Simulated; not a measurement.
# Light absorbed by a sheet of TlSe

A sheet of TlSe, a = 4.238 Å in the plane. Its cell was built from a single layer of InSe, with all In replaced by Tl. The response was computed with LDA, from independent transitions between the bands, on a mesh of 15 × 15 × 1 k-points, with Gaussian lines of 0.17 eV full width. The curve is for a free sheet in a vacuum, with light falling on it at a right angle.

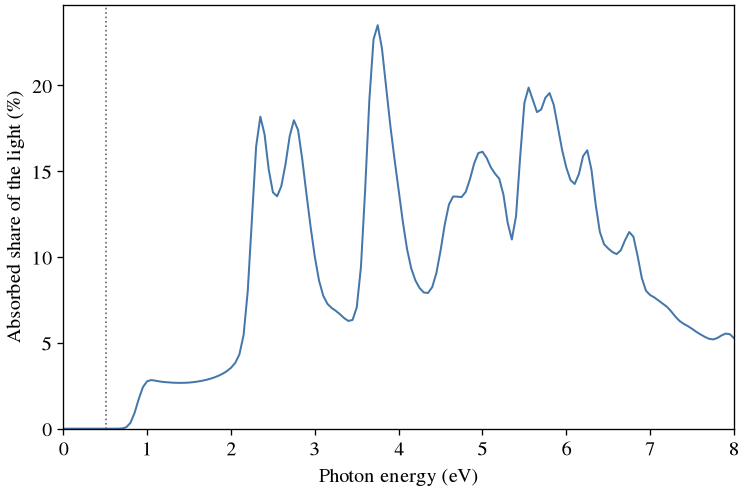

The dotted line marks the smallest vertical gap on the mesh, 0.51 eV. In the range drawn absorption is strongest at 3.8 eV, where the sheet takes up 23.5 % of the light. The first maximum lies at 2.4 eV with 18.2 %. At 2 eV it absorbs 3.5 %.

The attraction between electron and hole, which binds excitons especially strongly in sheets, is left out. Local fields are left out too. LDA as a rule gives too small a gap, while the missing spin–orbit coupling, sizeable for Tl, as a rule widens it. Whether the sheet is stable in this form isn't tested.

The run (SCF and optical response, LDA, TlSe, 4 atoms, k-mesh 7×7×1, cutoff 420 eV, dense mesh 15×15×1) took 51 s on 4 threads of AMD EPYC 9R14 (Zen 4), shared host.
